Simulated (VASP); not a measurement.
# Atomic motion in the optical modes of NiSi₂

NiSi₂ (space group Fm3̄m, No. 225). The arrows show how the atoms move in one of the vibrations at the zone centre; half a period later all arrows turn round. Modes computed with RPBE in VASP, at the computed lattice constants.

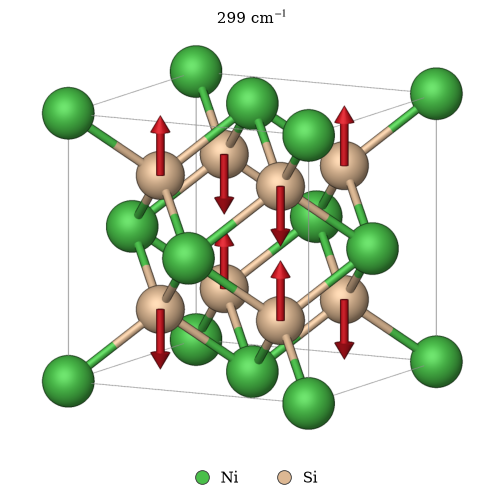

The mode at 299 cm⁻¹ is threefold, so the motion can also point elsewhere; in it only Si atoms move.

The run is spin-polarised.

The run (VASP, DFPT phonons, RPBE, spin-polarised, Si2Ni, 3 atoms, k-mesh 12×12×12, cutoff 450 eV) took 96 s on 8 MPI ranks of Intel Xeon 6975P-C (Granite Rapids), shared host.
